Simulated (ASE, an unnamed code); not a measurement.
# PH3O4 (P2_1/c) (192 atoms): geometry optimisation, part 2 of 2

How does PH3O4 (P2_1/c) (192 atoms) relax, and what do bonds, charges and levels look like afterwards?

unnamed code; Kohn-Sham DFT, RPBE+D4, PAW (set soft_2), plane waves.

The cell: 72 H, 24 P and 96 O. The Brillouin zone is sampled at Γ only, in a cell whose shortest periodic width is 11 Å.

So far. Step 3 (Relaxation): The relaxation changed the energy by -29.0 meV/atom, and atoms moved by 0.10 Å r.m.s., 0.16 Å at most.

## (5) Single point at the relaxed geometry

The electronic structure is read at the final geometry, in a run of its own.

input.yaml

```yaml
crystal:
  lattice:
    - [11.5144, 0.0, 0.0]
    - [0.0, 14.493, 0.0]
    - [-1.06387, 0.0, 11.525]
  atoms:
    - { symbol: H, position: [0.23695, 0.21392, 0.17775] }
    - { symbol: H, position: [0.2625, 0.04729, 0.32222] }
    - { symbol: H, position: [0.26272, 0.11941, 0.8222] }
    - { symbol: H, position: [0.23749, 0.28601, 0.67786] }
    - { symbol: H, position: [0.43062, 0.16233, 0.17201] }
    - { symbol: H, position: [0.0694, 0.32904, 0.32817] }
    - { symbol: H, position: [0.06906, 0.17091, 0.82794] }
    - { symbol: H, position: [0.43071, 0.00389, 0.67112] }
    - { symbol: H, position: [0.13822, 0.31406, 0.04895] }
    - { symbol: H, position: [0.36103, 0.14737, 0.45081] }
    - { symbol: H, position: [0.36158, 0.01931, 0.95002] }
    - { symbol: H, position: [0.13842, 0.18601, 0.54911] }
    - { symbol: P, position: [0.10342, 0.10566, 0.14229] }
    - { symbol: P, position: [0.39613, 0.27222, 0.35776] }
    - { symbol: P, position: [0.39672, 0.2274, 0.85791] }
    - { symbol: P, position: [0.10341, 0.06115, 0.64216] }
    - { symbol: O, position: [0.14223, 0.06209, 0.25882] }
    - { symbol: O, position: [0.35723, 0.2283, 0.24146] }
    - { symbol: O, position: [0.35781, 0.27119, 0.74154] }
    - { symbol: O, position: [0.14247, 0.10507, 0.75841] }
    - { symbol: O, position: [0.15843, 0.20444, 0.12985] }
    - { symbol: O, position: [0.34101, 0.03769, 0.37009] }
    - { symbol: O, position: [0.34122, 0.12879, 0.87022] }
    - { symbol: O, position: [0.1591, 0.29557, 0.62983] }
    - { symbol: O, position: [0.46836, 0.11648, 0.12023] }
    - { symbol: O, position: [0.03181, 0.28329, 0.38019] }
    - { symbol: O, position: [0.03136, 0.21667, 0.87988] }
    - { symbol: O, position: [0.46843, 0.04961, 0.61919] }
    - { symbol: O, position: [0.14034, 0.04759, 0.03617] }
    - { symbol: O, position: [0.35929, 0.21454, 0.46425] }
    - { symbol: O, position: [0.36038, 0.28539, 0.96438] }
    - { symbol: O, position: [0.14007, 0.11884, 0.53562] }
    [... 154 atom lines left out ...]
    - { symbol: O, position: [0.53187, 0.88329, 0.87938] }
    - { symbol: O, position: [0.96898, 0.7165, 0.61969] }
    - { symbol: O, position: [0.63994, 0.71411, 0.03588] }
    - { symbol: O, position: [0.8606, 0.88094, 0.46529] }
    - { symbol: O, position: [0.86006, 0.95237, 0.9638] }
    - { symbol: O, position: [0.6396, 0.78586, 0.53538] }
kpoints:
  mp_grid: { grid: [1, 1, 1] }
hamiltonian:
  xc: rpbe
  dispersion: d4
scf:
  occupations: { method: fixed }
output:
  forces: true
  stress: true
  populations: intrinsic
  dos:
    method: { smearing: { sigma: 0.08 } }
    de: 0.1
    projected: { site_lists: { H: [H], O: [O], P: [P] } }
  eigenvalues: true
  write_density: true
  write_potential: true
  volumetric_format: npy
  elf: true
```

Started as:

```
dft run input.yaml --threads 4 --pin off --max-ram 8192MiB --backend cpu --events-out ev --progress --plain --runs-dir out
```

Numbers of over 12 decimals in the logs are rounded to 6 here.

The log of the run:

```text
[...]
Crystal: 192 atoms, lattice volume = 1923.271 Å³
Basis set: ecut = 420 eV, 37595 PW (Γ), exchange–correlation on 160×200×160 points (8 copies of the dense FFT grid, shifted against one another)
Bands: 576, of which v1, the nominal top of the filled ones, is band 384 counted from 1 (383 counted from 0)
Symmetry: 1 space group operations
[...]
k-points: 1
[...]
SCF iter   1: F=—  HF=-74097.383030 eV  |F-HF|=—  |Δ(HF+E_count)|=         —  Δρ=4.19e-3  dr2=2.49e-1  ethr=1.77e-3  ⟨swp⟩=5.0  Hψ=2237  notcnv=0  defer=187
[...]
SCF iter   9: F=-74097.290136 eV  HF=-74097.290136 eV  |F-HF|=2.02e-8  |Δ(HF+E_count)|=   1.19e-7  Δρ=8.50e-7  dr2=1.07e-8  ethr=1.30e-11  ⟨swp⟩=28.0  Hψ=6836  notcnv=0
SCF 1 converged in 9 iterations: F = -74097.290136 eV  dr2 = 1.07e-8
[...]
SCF converged after 9 iterations
Free energy (F): -74097.290136 eV
[...]
Internal energy: -74097.290136 eV  (E = F + TS)
E sigma→0 (E₀):  -74097.290136 eV
Fermi energy:    0.540621 eV
[...]
--- Forces (eV/Å), atoms counted from 1 ---
  atom   1  H     -0.00262414     0.00474931     0.00197262
  atom   2  H     -0.00087524    -0.00183093    -0.00782252
  atom   3  H      0.00628658    -0.00037184     0.00047537
  atom   4  H      0.00004806    -0.00685450     0.00197119
  atom   5  H      0.00958398    -0.00014429     0.00099811
  atom   6  H     -0.01033723     0.00491648    -0.00684781
  atom   7  H     -0.00640027     0.00365391     0.00473795
  atom   8  H      0.00408873    -0.00740691     0.00784472
  atom   9  H     -0.00348572    -0.00131000     0.00231223
  atom  10  H      0.00454258    -0.00987504    -0.00508583
  atom  11  H      0.00201693    -0.00480134     0.00340447
  atom  12  H     -0.00129302     0.00983668     0.00361761
  atom  13  P     -0.00391640     0.01753244    -0.01499668
  atom  14  P     -0.01461430     0.01936951     0.00064574
[...]
atom 191  O      0.00572787    -0.01021060     0.00117983
  atom 192  O      0.01002183    -0.00849424    -0.00640010
  max |Σ_I F_I| component: 1.36e-5 eV/Å
--- Stress (GPa, compression-positive) ---
        0.290524       0.003014      -0.070218
        0.003014      -0.138644      -0.005302
       -0.070219      -0.005302       0.312524
  P = ⅓ Tr σ = 0.1548 GPa (1.548 kbar)
--- Band table (eV) ---
[...]
--- intrinsic populations: 192 sites ---
  site symbol       q [e]
     0      H      0.6154
     1      H      0.6153
     2      H      0.6153
[...]
191      O      6.8055
  spilling = -0.000000 (of n_electrons = 768.000000)
```

The job ended after 58 s (4 threads of Arm Neoverse V2, shared host; peak memory 2.9 GiB).

Read from the output:

| Quantity | Value |
| --- | --- |
| free energy | -74097.2901 eV |
| free energy per atom | -385.9234 eV/atom |
| SCF cycles | 9 |
| pressure | 0.1548 GPa |
| r.m.s. force component | 0.00936 eV/Å |
| longest force | 0.06176 eV/Å |
| Fermi energy | 0.5406 eV |
| gap (highest filled to lowest empty level) | 6.182 eV |

Intrinsic-atomic-orbital charges by element:

| element | coordination | atoms | mean charge (e) | spread | least | most |
| --- | --- | --- | --- | --- | --- | --- |
| H | all | 72 | 0.393 | 0.0107 | 0.384 | 0.408 |
| O | all | 96 | -0.836 | 0.0375 | -0.901 | -0.805 |
| P | all | 24 | 2.17 | 1.0e-4 | 2.17 | 2.17 |

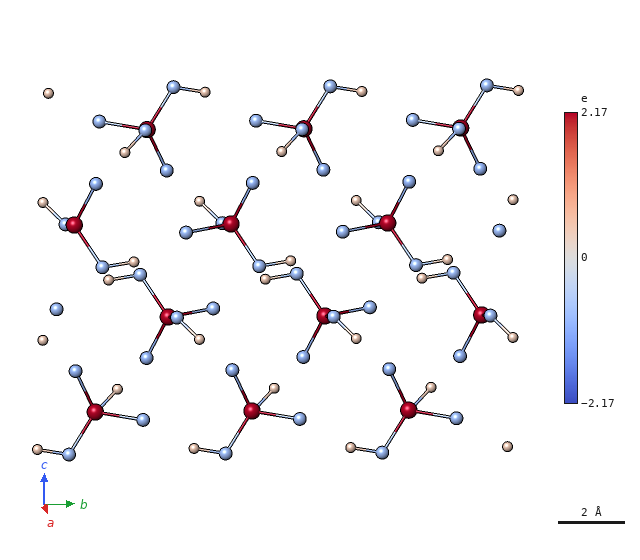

Atoms coloured by intrinsic-atomic-orbital charge. Drawn is a slice 4 Å thick, seen along the normal of the bc plane. Bonds to atoms that aren't drawn are left out.

Density of states as counts of states in windows of 1 eV (from the Fermi level), total and the larger projections:

| from (eV) | to (eV) | total | O p | H s | P p | O s |
| --- | --- | --- | --- | --- | --- | --- |
| -18 | -17 | 48.0 | 1.4 | 1.0 | 7.7 | 36.7 |
| -17 | -10 | 0.0 | 0.0 | 0.0 | 0.0 | 0.0 |
| -10 | -9 | 19.7 | 11.9 | 2.8 | 0.4 | 1.3 |
| -9 | -8 | 28.3 | 17.1 | 3.9 | 1.1 | 2.2 |
| -8 | -7 | 9.7 | 6.6 | 1.5 | 1.2 | 0.1 |
| -7 | -6 | 86.3 | 60.3 | 13.7 | 9.6 | 1.1 |
| -6 | -5 | 12.8 | 8.4 | 0.4 | 1.1 | 2.1 |
| -5 | -4 | 35.0 | 24.1 | 0.5 | 4.3 | 4.8 |
| -4 | -3 | 70.3 | 54.6 | 1.5 | 5.8 | 6.9 |
| -3 | -2 | 73.8 | 65.0 | 0.9 | 2.1 | 4.0 |
| -2 | -1 | 111.4 | 105.5 | 0.5 | 1.5 | 1.2 |
| -1 | 0 | 127.3 | 123.3 | 0.5 | 1.0 | 0.8 |
| 0 | 1 | 1.5 | 1.5 | 0.0 | 0.0 | 0.0 |
| 1 | 5 | 0.0 | 0.0 | 0.0 | 0.0 | 0.0 |

The curve was stored every 0.100 eV, coarse against its broadening of 0.08 eV, so these counts are rough.

With fixed occupations the program's Fermi level is the highest filled level; weight inside the gap is the broadening of levels at its edges.

Between -21 and -18 eV lie 144 more states.

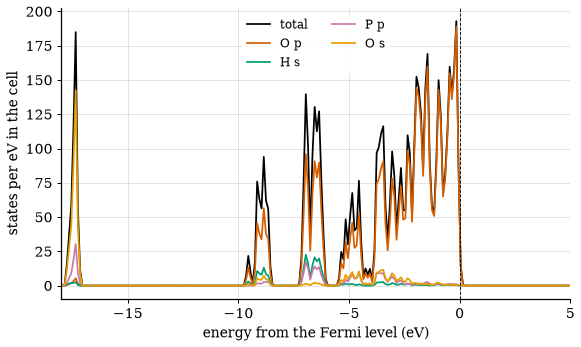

Total and projected density of states, with the broadening of the input.

The levels nearest the highest filled one (over half full), pooled over k-points and spins:

```
level less the highest filled one (eV)  occupation
                                -0.122           2
                                -0.107           2
                                -0.106           2
                               -0.0909           2
                               -0.0906           2
                                     0           2
                                  6.18           0
                                  7.34           0
                                  7.34           0
                                  7.53           0
                                  7.66           0
                                  7.82           0
```

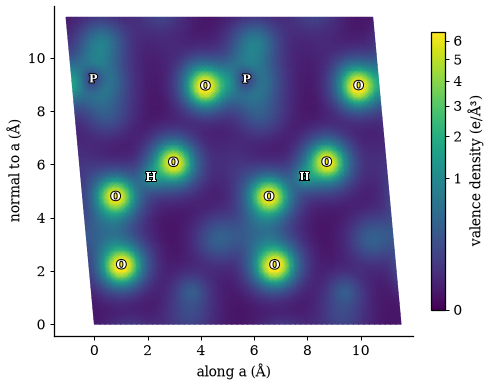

Valence density in the ac plane at fractional y = 0.050, with atoms of H and P and O within 0.2 Å of it. It is the smooth field of the valence electrons, not physical close to the nuclei. The map starts off the cell's origin, so that atoms lie inside it. The colour scale is stretched toward low values.

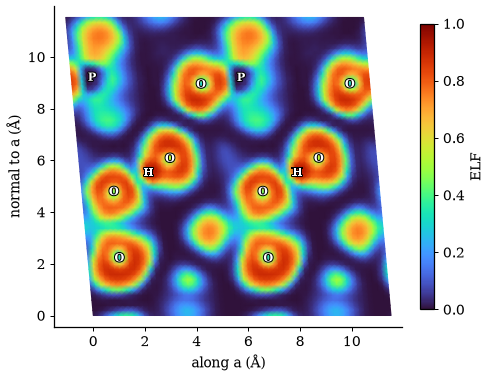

ELF in the ac plane at fractional y = 0.050, with atoms of H and P and O within 0.2 Å of it. It is the smooth field of the valence electrons, not physical close to the nuclei. The map starts off the cell's origin, so that atoms lie inside it.

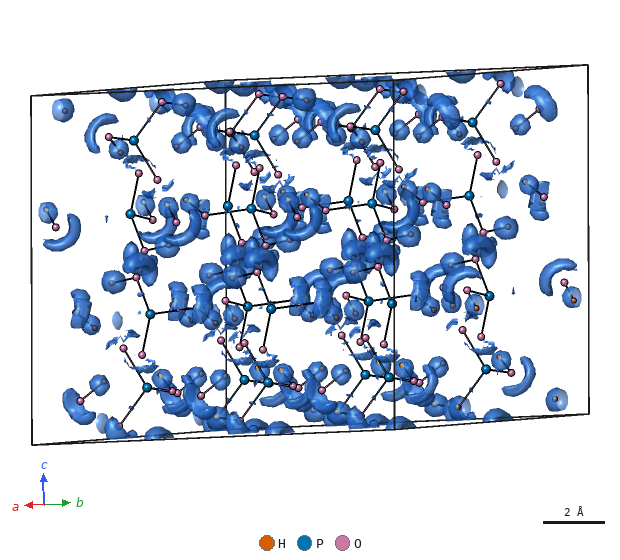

Surface of ELF = 0.85. Bonds to atoms that aren't drawn are left out.

Mean intrinsic-atomic-orbital charges: H +0.39, O -0.84, P +2.17 e. The largest share in the top eV of filled states is O p (98 % of the projected weight), and in the lowest eV of empty states H s (48 % of the projected weight).

A closer look about P175, one of the 24 P atoms: 10 atoms, nearest first, numbered in the order of the input, with positions taken from that point.

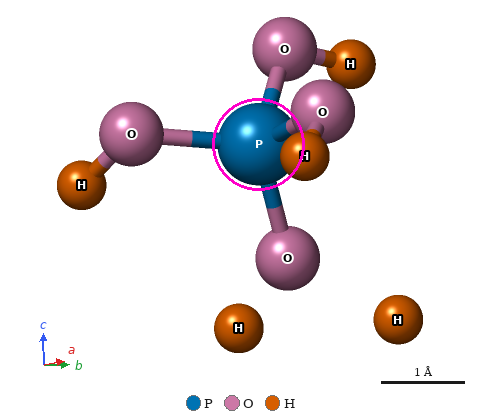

The atoms of the table, within 2.8 Å (arrows a, b, c point along x, y, z); some may hide others; the central atom is ringed.

| atom | x | y | z | distance (Å) | intrinsic-atomic-orbital charge (e) |
| --- | --- | --- | --- | --- | --- |
| P175 | 0.00 | 0.00 | 0.00 | 0.00 | 2.17 |
| O179 | -0.32 | 0.63 | -1.34 | 1.52 | -0.90 |
| O91 | 1.53 | -0.16 | 0.26 | 1.56 | -0.82 |
| O183 | -0.65 | -1.43 | 0.14 | 1.58 | -0.81 |
| O191 | -0.54 | 0.84 | 1.22 | 1.58 | -0.81 |
| H107 | -0.50 | 1.82 | 1.06 | 2.16 | 0.41 |
| H71 | 2.02 | -0.82 | -0.34 | 2.21 | 0.39 |
| H163 | -1.50 | -1.57 | -0.41 | 2.21 | 0.39 |
| H104 | 0.59 | 1.59 | -2.14 | 2.73 | 0.39 |
| H164 | -1.64 | 0.85 | -2.08 | 2.78 | 0.38 |

## (6) Other settings

Changed here: hamiltonian.pseudopotentials.kind = "paw" and hamiltonian.pseudopotentials.source = "jth".

This step: Kohn-Sham DFT, RPBE+D4, PAW (jth set), plane waves (unnamed code).

input.yaml

```yaml
crystal:
  lattice:
    - [11.5144, 0.0, 0.0]
    - [0.0, 14.493, 0.0]
    - [-1.06387, 0.0, 11.525]
  atoms:
    [... the 192 atom lines of step 2 ...]
kpoints:
  mp_grid: { grid: [1, 1, 1] }
hamiltonian:
  xc: rpbe
  dispersion: d4
  pseudopotentials: { kind: paw, source: jth }
scf:
  occupations: { method: fixed }
output:
  forces: true
  stress: true
  populations: intrinsic
  dos:
    method: { smearing: { sigma: 0.1 } }
    de: 0.1
    projected: { site_lists: { H: [H], O: [O], P: [P] } }
  eigenvalues: true
```

The log of the run:

```text
Warning: <dir> the checks of this H dataset prove no rule for summing its radial tables, as where they were carried onto another mesh than they were made on, and Gregory's rule is taken, under which a leading mesh point left out moves its sums only by what lay on the interval it spanned. [...]
Warning: <dir> the checks of this P dataset prove no rule for summing its radial tables, as where they were carried onto another mesh than they were made on, and Gregory's rule is taken, under which a leading mesh point left out moves its sums only by what lay on the interval it spanned. [...]
Warning: <dir> the checks of this O dataset prove no rule for summing its radial tables, as where they were carried onto another mesh than they were made on, and Gregory's rule is taken, under which a leading mesh point left out moves its sums only by what lay on the interval it spanned. [...]
Engine: dft, aarch64-unknown-linux-gnu
Pseudopotentials: kind: paw
Pseudopotential: H, paw, valence charge 1, recommended cutoff 630 eV (normal), H.paw
Pseudopotential: P, paw, valence charge 5, recommended cutoff 840 eV (normal), P.paw
Pseudopotential: O, paw, valence charge 6, recommended cutoff 1380 eV (normal), O.paw
Functional definition: RPBE
  parameter kappa = 0.804
  parameter beta = 0.066725
  exchange = rpbe_x(kappa = kappa, mu = beta*pi^2/3)
  correlation = pbe_c(beta = beta)
Error: memory limit exceeded: the `scf loop` phase needs 8.65 GiB against the run's memory maximum of 8.00 GiB; largest carriers: eigensolver slots 4.17 GiB, wavefunctions 0.96 GiB, density mixer 0.73 GiB, ion tables 0.67 GiB, iteration grids 0.42 GiB; this run sums exchange and correlation above basis.xc_grid: [...]
with nothing else changed it takes a maximum of at least 8.65 GiB, with nothing to spare, and 9.52 GiB leaves up to a tenth: --max-ram 9.52GiB where that set the maximum, else more of the term that did, and with no share typed, where 9.52 GiB is over 0.88 of the host's memory or its container's limit, [...]
```

It took 4.6 s on 4 threads; peak memory 0.68 GiB.

The input was rejected at the start.

The program's message: “Error: memory limit exceeded: the `scf loop` phase needs 8.65 GiB against the run's memory maximum of 8.00 GiB; largest carriers: eigensolver slots 4.17 GiB, wavefunctions 0.96 GiB, density mixer 0.73 …”

The refusal is over memory: the job needs 8.65 GiB where 8.00 GiB were allowed.

Runs without a result: hamiltonian.pseudopotentials.kind = "paw" and hamiltonian.pseudopotentials.source = "jth" (refused).

## (7) What came out

| Property | Result |
| --- | --- |
| energy change in the relaxation | -29.02 meV/atom |
| r.m.s. displacement | 0.104 Å |
| largest displacement | 0.163 Å |
| free energy per atom | -385.9234 eV/atom |
| density | 2.031 g/cm³ |
| pressure | 0.1548 GPa |
| r.m.s. force component | 0.00936 eV/Å |
| gap (highest filled to lowest empty level) | 6.182 eV |
| wall time of the 3 DFT runs | 4.1 min |

What this shows: Relaxation lowers the energy by 29.0 meV/atom and moves atoms by 0.10 Å r.m.s.; the r.m.s. force component goes from 1.1 to 0.0094 eV/Å, the pressure goes from 8.7 to 0.15 GPa, and the gap from 6.37 to 6.18 eV. From the first step to the last the energy fell by 5.572 eV, and the largest move was 0.16 Å (H162, with 1 other atom within 2 % of it). The highest filled and lowest empty levels differ by 6.18 eV at Γ alone; the mesh holds the band edges only if they fold onto it, so the gap at this level can be narrower or closed, while semilocal functionals tend to narrow gaps against experiment.

What to keep in mind: Forces of over 1 eV/Å at the start, largest on H, show that the listed positions lie far from a minimum at this level.

[Logs are printed without paths, hosts, clocks, repeated set-up lines and the standing remarks that a program may print on its own settings, such as how far it seeks lower states.]

[Hosts, paths, dates, database ids (printed as entryN), source tags and the programs' standing remarks are cut or masked in the printed files.]
